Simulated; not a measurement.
## Run report: LiSi16C16 (charge +1), geometry relaxation (part 1 of 3)

LiSi16C16 (defect cell, 33 atoms in the cell, total charge +1), computed with DFT PBE, scalar-relativistic, plane waves, PAW, no spin polarisation.

The structure derives from a Materials Project entry. It belongs to a series of runs on one base structure; here: Li interstitial, charge +1, atoms relaxed. Figures and captions count atoms from 1; the log counts them from 0 in places.

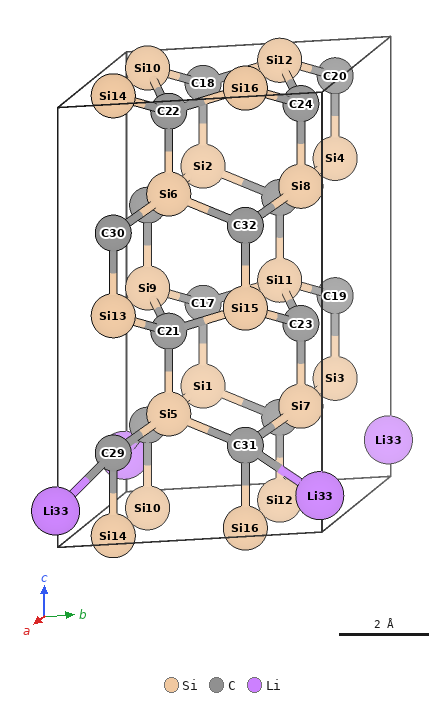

Figure 1. The structure as given in the input (ball-and-stick view of the cell of the calculation, seen slightly off an axis; atoms are numbered from 1 in the order of the input). An atom can appear more than once, as a periodic image.

Input:
```yaml
crystal:
  lattice:
    - [6.1838730322, 0.0, 0.0]
    - [-3.0919365161, 5.3553911397, 0.0]
    - [0.0, 0.0, 10.1485845858]
  atoms:
    - { symbol: Si, position: [0.1666666667, 0.3333333333, 0.2497908536] }
    - { symbol: Si, position: [0.1666666667, 0.3333333333, 0.7497908536] }
    - { symbol: Si, position: [0.1666666667, 0.8333333333, 0.2497908536] }
    - { symbol: Si, position: [0.1666666667, 0.8333333333, 0.7497908536] }
    - { symbol: Si, position: [0.6666666667, 0.3333333333, 0.2497908536] }
    - { symbol: Si, position: [0.6666666667, 0.3333333333, 0.7497908536] }
    - { symbol: Si, position: [0.6666666667, 0.8333333333, 0.2497908536] }
    - { symbol: Si, position: [0.6666666667, 0.8333333333, 0.7497908536] }
    - { symbol: Si, position: [0.3333333333, 0.1666666667, 0.4997908536] }
    - { symbol: Si, position: [0.3333333333, 0.1666666667, 0.9997908536] }
    - { symbol: Si, position: [0.3333333333, 0.6666666667, 0.4997908536] }
    - { symbol: Si, position: [0.3333333333, 0.6666666667, 0.9997908536] }
    - { symbol: Si, position: [0.8333333333, 0.1666666667, 0.4997908536] }
    - { symbol: Si, position: [0.8333333333, 0.1666666667, 0.9997908536] }
    - { symbol: Si, position: [0.8333333333, 0.6666666667, 0.4997908536] }
    - { symbol: Si, position: [0.8333333333, 0.6666666667, 0.9997908536] }
    - { symbol: C, position: [0.1666666667, 0.3333333333, 0.4377091464] }
    - { symbol: C, position: [0.1666666667, 0.3333333333, 0.9377091464] }
    - { symbol: C, position: [0.1666666667, 0.8333333333, 0.4377091464] }
    - { symbol: C, position: [0.1666666667, 0.8333333333, 0.9377091464] }
    - { symbol: C, position: [0.6666666667, 0.3333333333, 0.4377091464] }
    - { symbol: C, position: [0.6666666667, 0.3333333333, 0.9377091464] }
    - { symbol: C, position: [0.6666666667, 0.8333333333, 0.4377091464] }
    - { symbol: C, position: [0.6666666667, 0.8333333333, 0.9377091464] }
    - { symbol: C, position: [0.3333333333, 0.1666666667, 0.1877091464] }
    - { symbol: C, position: [0.3333333333, 0.1666666667, 0.6877091464] }
    - { symbol: C, position: [0.3333333333, 0.6666666667, 0.1877091464] }
    - { symbol: C, position: [0.3333333333, 0.6666666667, 0.6877091464] }
    - { symbol: C, position: [0.8333333333, 0.1666666667, 0.1877091464] }
    - { symbol: C, position: [0.8333333333, 0.1666666667, 0.6877091464] }
    - { symbol: C, position: [0.8333333333, 0.6666666667, 0.1877091464] }
    - { symbol: C, position: [0.8333333333, 0.6666666667, 0.6877091464] }
    - { symbol: Li, position: [0.0158121757, -0.0042667072, 0.0850446863] }
total_charge: 1
basis:
  ecutwfc: 420
  xc_grid: 2
kpoints:
  mp_grid: { grid: [2, 2, 2], shift: [0.0, 0.0, 0.0] }
hamiltonian:
  xc: pbe
scf:
  occupations: { method: gaussian, width: 0.02 }
output:
  forces: true
  stress: false
  eigenvalues: true
  write_density: true
  write_potential: true
  elf: true
  volumetric_format: npy
relax:
  adjacent_minimum: "off"
  f_tol: 0.02
  max_steps: 60
```

Hardware: 4 threads of Arm Neoverse V1, 24 GiB of memory available, shared host.

Launched with:
```bash
dft run input.yaml --threads 4 --pin off --max-ram 10240MiB --backend cpu --events-out ev --progress --plain --runs-dir out
```

Output:
```
Engine: dft, aarch64-unknown-linux-gnu
Pseudopotentials: kind: paw
Pseudopotential: Si, paw, valence charge 4, recommended cutoff 420 eV (normal), Si.paw
Pseudopotential: C, paw, valence charge 4, recommended cutoff 420 eV (normal), C.paw
Pseudopotential: Li, paw, valence charge 3, recommended cutoff 420 eV (normal), Li.paw
Functional definition: PBE
  parameter kappa = 0.804
  parameter beta = 0.06672455060314922
  exchange = pbe_x(kappa = kappa, mu = beta*pi^2/3)
  correlation = pbe_c(beta = beta)
Crystal: 33 atoms, lattice volume = 336.091 Å³
Basis set: ecut = 420 eV, 6579 PW (Γ), exchange–correlation on 90×90×144 points (8 copies of the dense FFT grid, shifted against one another)
Bands: 98, of which v1, the nominal top of the filled ones, is band 65 counted from 1 (64 counted from 0)
Symmetry: 1 space group operations
Space group: P1 (ITA 1), of the structure as read, at distance tolerance 7.0e-5 Å
k-points: 8
Non-local potential: Si, projectors of the file, l = 0: 2, l = 1: 2, l = 2: 2
Non-local potential: C, projectors of the file, l = 0: 2, l = 1: 2, l = 2: 1
Non-local potential: Li, projectors of the file, l = 0: 3, l = 1: 2, l = 2: 1
PAW form: soft (Blöchl's): semilocal exchange-correlation on the pseudo side does not see the compensation charge
PAW one-centre angular grid: Si, 110 points (default); XC on 64 Gauss nodes
PAW one-centre angular grid: C, 110 points (default); XC on 64 Gauss nodes
PAW one-centre angular grid: Li, 110 points (default); XC on 64 Gauss nodes
Initial density: superposition of atomic densities (neutral atoms scaled as one to the charged cell's electrons: chi_scale 0, normalization atom), corrected by the library's trained network
Initial wavefunctions: pseudopotential atomic-orbital guess
Functional: x = pbe(κ = 0.804, μ = 0.2195149727645171), c = pbe(β = 0.06672455060314922)
SCF iter   1: F=—  HF=-14406.331494 eV  |F-HF|=—  |Δ(HF+E_count)|=         —  Δρ=4.82e-3  dr2=1.03e-1  ethr=1.77e-3  ⟨swp⟩=6.2  Hψ=3567  notcnv=0  defer=101
preconditioner: auto → Resta (q_TF=auto, 2.329 Å⁻¹)  ε∞=4.7  [insulator: Δε(μ)=2.595 eV  Ē_g=11.836 eV  σ=0.020 eV  W_gap=1.00  n_scr=66 (ndim 8)  ℏωp=22.9 eV  f_vac=0.000  D(μ)=0.00/eV (n_scr^D=0)  ε∞_Penn≈4.7]
SCF iter   2: F=—  HF=-14406.306711 eV  |F-HF|=—  |Δ(HF+E_count)|=   2.48e-2  Δρ=1.82e-3  dr2=1.30e-2  ethr=7.89e-5  ⟨swp⟩=2.4  Hψ=1306  notcnv=0  defer=213
SCF iter   3: F=—  HF=-14406.305323 eV  |F-HF|=—  |Δ(HF+E_count)|=   1.39e-3  Δρ=6.57e-4  dr2=1.47e-3  ethr=1.00e-5  ⟨swp⟩=2.0  Hψ=949  notcnv=0  defer=213
SCF iter   4: F=—  HF=-14406.305851 eV  |F-HF|=—  |Δ(HF+E_count)|=   5.27e-4  Δρ=1.11e-4  dr2=4.54e-5  ethr=1.13e-6  ⟨swp⟩=2.4  Hψ=986  notcnv=0  defer=213
iter 5 did not close the SCF: its close was put off for the readings that it lacked (scf_convergence_deferred on its scf_iter line)
SCF iter   5: F=-14406.305869 eV  HF=-14406.305868 eV  |F-HF|=7.10e-7  |Δ(HF+E_count)|=   1.78e-5  Δρ=3.69e-5  dr2=4.80e-6  ethr=3.49e-8  ⟨swp⟩=2.0  Hψ=1083  notcnv=0  defer=213
SCF iter   6: F=-14406.305871 eV  HF=-14406.305871 eV  |F-HF|=7.85e-8  |Δ(HF+E_count)|=   2.37e-6  Δρ=1.17e-5  dr2=5.31e-7  ethr=3.69e-9  ⟨swp⟩=17.0  Hψ=6940  notcnv=0
SCF 1 converged in 6 iterations: F = -14406.305871 eV  dr2 = 5.31e-7
  greatest PAW one-centre occupation: 1.001 electrons in one spin orbital (limit 2), on the Li atom at site 32 (counted from 0), in its partial waves of l = 0
relax step   1: F+E_penalty+E_count = -14406.30587055 eV  Δ(F+E_penalty+E_count) = +0.000e0 eV  max|allowed force component| = 3.830e0 eV/Å  Δτ_max = 0.0000 Å  (6 SCF iters, dr2 threshold 1.00e-5 eV, accepted)
Initial density: handed on by an earlier stage of this run
Initial wavefunctions: those handed on with the density
iter 1 solved again at ethr=8.25e-5 eV; its pass at ethr=3.10e-3 eV (dr2=1.07e-1 eV) is discarded
SCF iter   1: F=—  HF=-14407.092697 eV  |F-HF|=—  |Δ(HF+E_count)|=         —  Δρ=5.80e-3  dr2=1.08e-1  ethr=8.25e-5  ⟨swp⟩=2.0  Hψ=2760  notcnv=0  defer=213
preconditioner: auto → Resta (q_TF=auto, 2.329 Å⁻¹)  ε∞=4.7  [insulator: Δε(μ)=2.564 eV  Ē_g=11.835 eV  σ=0.020 eV  W_gap=1.00  n_scr=66 (ndim 8)  ℏωp=22.9 eV  f_vac=0.000  D(μ)=0.00/eV (n_scr^D=0)  ε∞_Penn≈4.7]
SCF iter   2: F=—  HF=-14407.068945 eV  |F-HF|=—  |Δ(HF+E_count)|=   2.38e-2  Δρ=2.84e-3  dr2=2.66e-2  ethr=8.25e-5  ⟨swp⟩=2.0  Hψ=955  notcnv=0  defer=213
SCF iter   3: F=—  HF=-14407.062800 eV  |F-HF|=—  |Δ(HF+E_count)|=   6.15e-3  Δρ=7.07e-4  dr2=1.50e-3  ethr=2.04e-5  ⟨swp⟩=2.8  Hψ=1117  notcnv=0  defer=213
SCF iter   4: F=—  HF=-14407.062598 eV  |F-HF|=—  |Δ(HF+E_count)|=   2.02e-4  Δρ=1.52e-4  dr2=7.90e-5  ethr=1.16e-6  ⟨swp⟩=2.0  Hψ=1173  notcnv=0  defer=213
SCF iter   5: F=-14407.062606 eV  HF=-14407.062606 eV  |F-HF|=3.74e-7  |Δ(HF+E_count)|=   8.60e-6  Δρ=3.15e-5  dr2=3.52e-6  ethr=6.08e-8  ⟨swp⟩=18.4  Hψ=7919  notcnv=0
SCF 2 converged in 5 iterations: F = -14407.062606 eV  dr2 = 3.52e-6
  greatest PAW one-centre occupation: 1.000 electrons in one spin orbital (limit 2), on the Li atom at site 32 (counted from 0), in its partial waves of l = 0
relax step   2: F+E_penalty+E_count = -14407.06260603 eV  Δ(F+E_penalty+E_count) = -7.567e-1 eV  max|allowed force component| = 1.718e0 eV/Å  Δτ_max = 0.0680 Å  (5 SCF iters, dr2 threshold 1.00e-4 eV, accepted)
SCF iter   1: F=—  HF=-14407.310737 eV  |F-HF|=—  |Δ(HF+E_count)|=         —  Δρ=3.65e-3  dr2=6.05e-2  ethr=3.80e-4  ⟨swp⟩=3.0  Hψ=1588  notcnv=0  defer=214
preconditioner: auto → Resta (q_TF=auto, 2.329 Å⁻¹)  ε∞=4.8  [insulator: Δε(μ)=2.571 eV  Ē_g=11.832 eV  σ=0.020 eV  W_gap=1.00  n_scr=66 (ndim 8)  ℏωp=22.9 eV  f_vac=0.000  D(μ)=0.00/eV (n_scr^D=0)  ε∞_Penn≈4.8]
SCF iter   2: F=—  HF=-14407.299016 eV  |F-HF|=—  |Δ(HF+E_count)|=   1.17e-2  Δρ=1.68e-3  dr2=1.09e-2  ethr=4.65e-5  ⟨swp⟩=2.1  Hψ=1062  notcnv=0  defer=214
SCF iter   3: F=—  HF=-14407.296657 eV  |F-HF|=—  |Δ(HF+E_count)|=   2.36e-3  Δρ=4.98e-4  dr2=8.67e-4  ethr=8.37e-6  ⟨swp⟩=2.5  Hψ=1142  notcnv=0  defer=214
SCF iter   4: F=—  HF=-14407.296492 eV  |F-HF|=—  |Δ(HF+E_count)|=   1.64e-4  Δρ=9.97e-5  dr2=4.46e-5  ethr=6.67e-7  ⟨swp⟩=2.0  Hψ=1187  notcnv=0  defer=214
SCF iter   5: F=-14407.296492 eV  HF=-14407.296491 eV  |F-HF|=4.50e-7  |Δ(HF+E_count)|=   1.36e-6  Δρ=2.74e-5  dr2=2.25e-6  ethr=3.43e-8  ⟨swp⟩=18.4  Hψ=7910  notcnv=0
SCF 3 converged in 5 iterations: F = -14407.296492 eV  dr2 = 2.25e-6
relax step   3: F+E_penalty+E_count = -14407.29649151 eV  Δ(F+E_penalty+E_count) = -2.339e-1 eV  max|allowed force component| = 9.158e-1 eV/Å  Δτ_max = 0.0911 Å  (5 SCF iters, dr2 threshold 1.00e-4 eV, accepted)
SCF iter   1: F=—  HF=-14407.456391 eV  |F-HF|=—  |Δ(HF+E_count)|=         —  Δρ=5.09e-3  dr2=1.73e-1  ethr=1.42e-3  ⟨swp⟩=4.0  Hψ=1761  notcnv=0  defer=203
preconditioner: auto → Resta (q_TF=auto, 2.329 Å⁻¹)  ε∞=4.7  [insulator: Δε(μ)=2.606 eV  Ē_g=11.834 eV  σ=0.020 eV  W_gap=1.00  n_scr=66 (ndim 8)  ℏωp=22.9 eV  f_vac=0.000  D(μ)=0.00/eV (n_scr^D=0)  ε∞_Penn≈4.7]
SCF iter   2: F=—  HF=-14407.418891 eV  |F-HF|=—  |Δ(HF+E_count)|=   3.75e-2  Δρ=2.58e-3  dr2=3.88e-2  ethr=1.33e-4  ⟨swp⟩=2.4  Hψ=957  notcnv=0  defer=214
SCF iter   3: F=—  HF=-14407.408780 eV  |F-HF|=—  |Δ(HF+E_count)|=   1.01e-2  Δρ=4.91e-4  dr2=1.17e-3  ethr=2.98e-5  ⟨swp⟩=3.2  Hψ=1170  notcnv=0  defer=214
SCF iter   4: F=—  HF=-14407.408557 eV  |F-HF|=—  |Δ(HF+E_count)|=   2.23e-4  Δρ=1.72e-4  dr2=1.08e-4  ethr=8.99e-7  ⟨swp⟩=2.0  Hψ=1273  notcnv=0  defer=214
SCF iter   5: F=-14407.408552 eV  HF=-14407.408549 eV  |F-HF|=2.13e-6  |Δ(HF+E_count)|=   7.97e-6  Δρ=4.31e-5  dr2=4.68e-6  ethr=7.69e-8  ⟨swp⟩=16.5  Hψ=7068  notcnv=0
SCF 4 converged in 5 iterations: F = -14407.408552 eV  dr2 = 4.68e-6
relax step   4: F+E_penalty+E_count = -14407.40855153 eV  Δ(F+E_penalty+E_count) = -1.121e-1 eV  max|allowed force component| = 2.100e-1 eV/Å  Δτ_max = 0.2000 Å  (5 SCF iters, dr2 threshold 1.00e-4 eV, accepted)
SCF iter   1: F=—  HF=-14407.414985 eV  |F-HF|=—  |Δ(HF+E_count)|=         —  Δρ=8.33e-4  dr2=2.87e-3  ethr=2.44e-5  ⟨swp⟩=3.0  Hψ=1694  notcnv=0  defer=214
preconditioner: auto → Resta (q_TF=auto, 2.329 Å⁻¹)  ε∞=4.8  [insulator: Δε(μ)=2.627 eV  Ē_g=11.827 eV  σ=0.020 eV  W_gap=1.00  n_scr=66 (ndim 8)  ℏωp=22.9 eV  f_vac=0.000  D(μ)=0.00/eV (n_scr^D=0)  ε∞_Penn≈4.8]
SCF iter   2: F=—  HF=-14407.414472 eV  |F-HF|=—  |Δ(HF+E_count)|=   5.13e-4  Δρ=4.16e-4  dr2=6.16e-4  ethr=2.21e-6  ⟨swp⟩=1.0  Hψ=904  notcnv=0  defer=214
SCF iter   3: F=—  HF=-14407.414510 eV  |F-HF|=—  |Δ(HF+E_count)|=   3.75e-5  Δρ=1.00e-4  dr2=3.17e-5  ethr=4.73e-7  ⟨swp⟩=2.0  Hψ=938  notcnv=0  defer=214
SCF iter   4: F=-14407.414505 eV  HF=-14407.414506 eV  |F-HF|=5.37e-7  |Δ(HF+E_count)|=   3.72e-6  Δρ=2.34e-5  dr2=2.39e-6  ethr=2.12e-9  ⟨swp⟩=14.8  Hψ=6725  notcnv=0
SCF 5 converged in 4 iterations: F = -14407.414505 eV  dr2 = 2.39e-6
relax step   5: F+E_penalty+E_count = -14407.41450549 eV  Δ(F+E_penalty+E_count) = -5.954e-3 eV  max|allowed force component| = 1.437e-2 eV/Å  Δτ_max = 0.0189 Å  (4 SCF iters, dr2 threshold 2.76e-6 eV, accepted)
iter 1 solved again at ethr=1.80e-9 eV; its pass at ethr=3.10e-3 eV (dr2=2.34e-6 eV) is discarded
SCF iter   1: F=—  HF=-14407.414504 eV  |F-HF|=—  |Δ(HF+E_count)|=         —  Δρ=2.36e-5  dr2=2.35e-6  ethr=1.80e-9  ⟨swp⟩=1.0  Hψ=1872  notcnv=0
preconditioner: auto → Resta (q_TF=auto, 2.329 Å⁻¹)  ε∞=4.8  [insulator: Δε(μ)=2.632 eV  Ē_g=11.827 eV  σ=0.020 eV  W_gap=1.00  n_scr=66 (ndim 8)  ℏωp=22.9 eV  f_vac=0.000  D(μ)=0.00/eV (n_scr^D=0)  ε∞_Penn≈4.8]
SCF iter   2: F=—  HF=-14407.414506 eV  |F-HF|=—  |Δ(HF+E_count)|=   1.70e-6  Δρ=1.43e-5  dr2=8.56e-7  ethr=1.80e-9  ⟨swp⟩=2.0  Hψ=1057  notcnv=0
SCF iter   3: F=-14407.414506 eV  HF=-14407.414506 eV  |F-HF|=1.01e-8  |Δ(HF+E_count)|=   1.34e-7  Δρ=3.88e-6  dr2=6.61e-8  ethr=7.69e-11  ⟨swp⟩=7.9  Hψ=4850  notcnv=0
SCF 6 converged in 3 iterations: F = -14407.414506 eV  dr2 = 6.61e-8
relax step   6: F+E_penalty+E_count = -14407.41450617 eV  Δ(F+E_penalty+E_count) = -6.864e-7 eV  max|allowed force component| = 1.454e-2 eV/Å  Δτ_max = 0.0000 Å  (3 SCF iters, accepted)
```

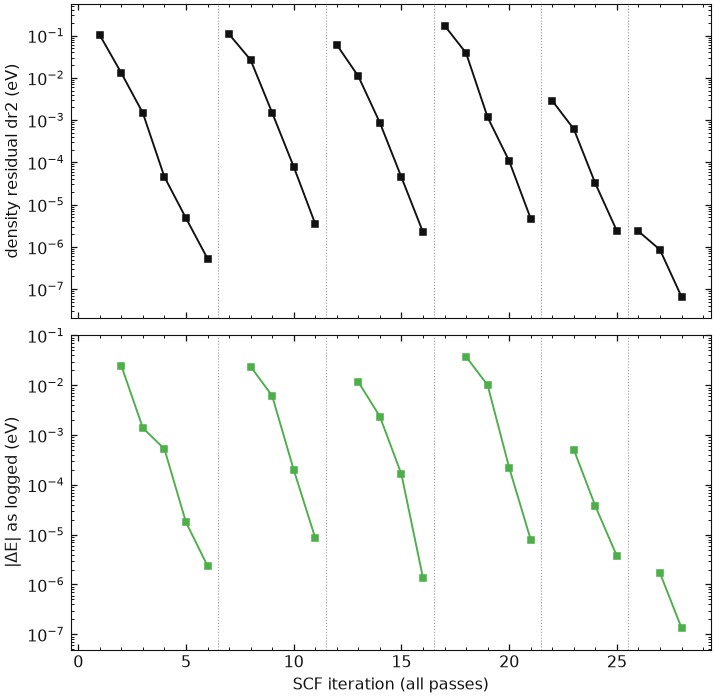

Figure 2. Convergence of the self-consistent field: density residual dr2 and size of the energy change against the SCF iteration. The dotted lines part the SCF passes of the relaxation: geometry steps, rejected trials and re-solves on a re-selected basis. The 6 passes take 3 to 6 iterations each, 28 in all.

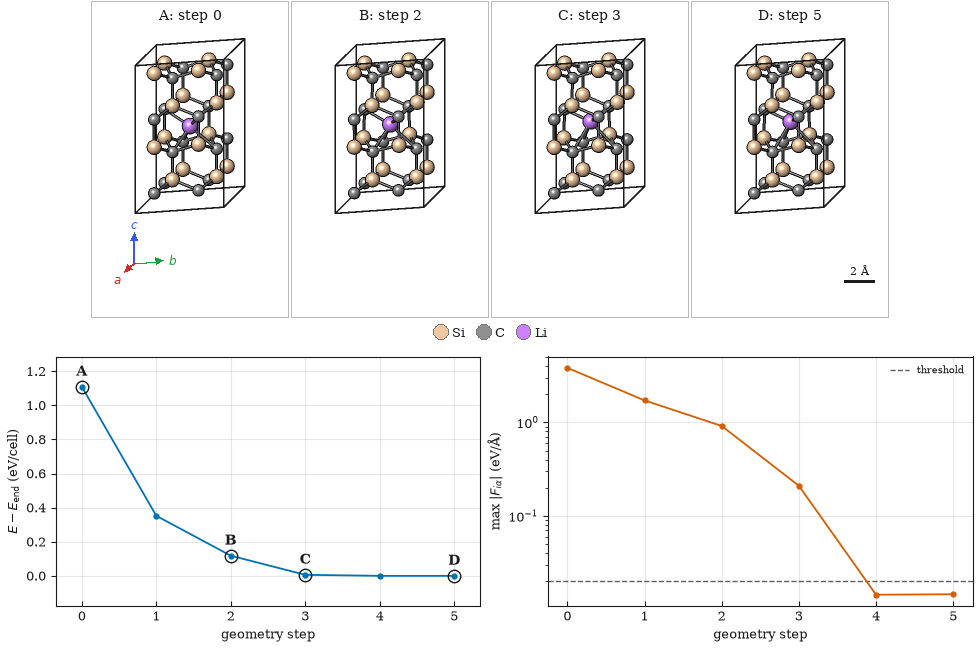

Figure 3. Frames of the relaxation (ball-and-stick view of the cell of the calculation (origin shifted), seen slightly off an axis) above the curves, on which the letters mark them (the first geometry is step 0 here and step 1 in the log).
